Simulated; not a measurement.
# Resistivity of MoSi₂ from phonon scattering

MoSi₂, tetragonal, space group I4/mmm (No. 139), with a = 3.217 Å and c = 7.873 Å. Computed with PBE: phonons by linear response on 6 × 6 × 6 wavevectors and couplings interpolated to a 24 × 24 × 24 mesh, at the computed lattice constants.

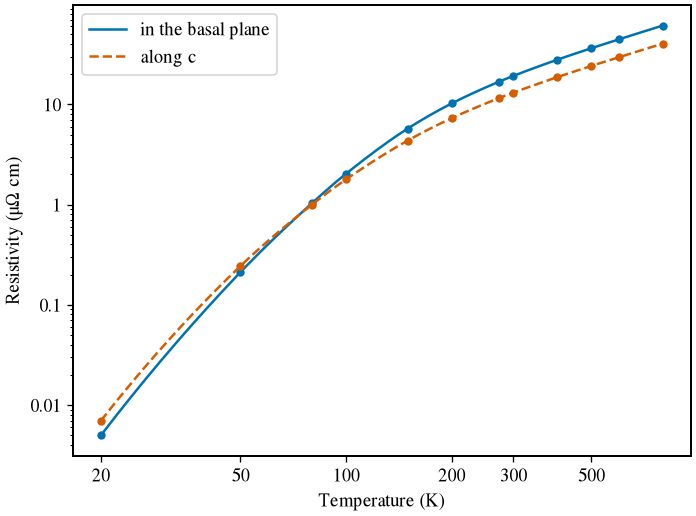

At 300 K scattering by phonons gives 19.2 μΩ cm in the basal plane and 13.1 μΩ cm along c. Impurities, defects and surfaces, which add to the resistivity of a real sample, are left out.

Measured cost: 8.1 min on 1 × NVIDIA GB200 (shared by up to 2 runs) with 16 threads of Arm Neoverse V2, shared host (DFPT phonons and electron-phonon coupling, PBE, Si2Mo, 3 atoms, k-mesh 18×18×18, cutoff 420 eV, q-mesh 6×6×6, dense mesh 24×24×24).
